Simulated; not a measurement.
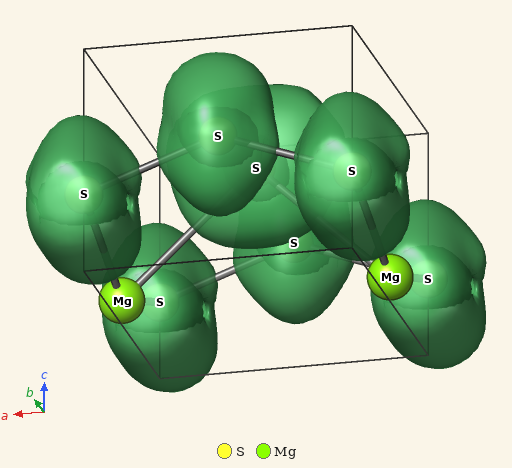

Figure. MgS₃. Isosurface of the electron localisation function at 0.7 (green), seen at an oblique angle. Core shells and regions of very low density are left out. Sticks mark near contacts.

Space group Pmm2; a structure from a database of computed crystals, not necessarily the ambient phase; not relaxed (largest force 0.4 eV/Å); computed pressure about −3 GPa in this cell.

Computed with Kohn-Sham DFT of a periodic cell, PBEsol, built-in PAW.

Core electrons are frozen (PAW), and the valence fields are smoothed inside the atomic spheres.

What do the ELF domains correspond to?

Answer. The surface consists of three regions wrapped around S (the valence shell of each), counted in one cell of 4 atoms. Any copies at cell faces, edges or corners count once. Profiles from the grid: S–S (2.27 Å): the ELF peaks at about 0.80 in the valence shell of S, 0.7 Å from its nucleus, and is about 0.65 at the midpoint. Mg–S (2.59 Å): the ELF peaks at about 0.95 in the valence shell of S, 0.9 Å from its nucleus, and is about 0.85 at the midpoint.

The PBEsol band structure behind this (4 atoms in its input) took 6.8 s of wall time on 2 threads of Intel Xeon 6975P-C (Granite Rapids), with a peak memory of 0.45 GiB. Launch command: `dft run input.yaml --threads 2 --pin off --max-ram 5632MiB --backend cpu --events-out ev --progress --plain --runs-dir out`. The host was shared, and the program was a development build.
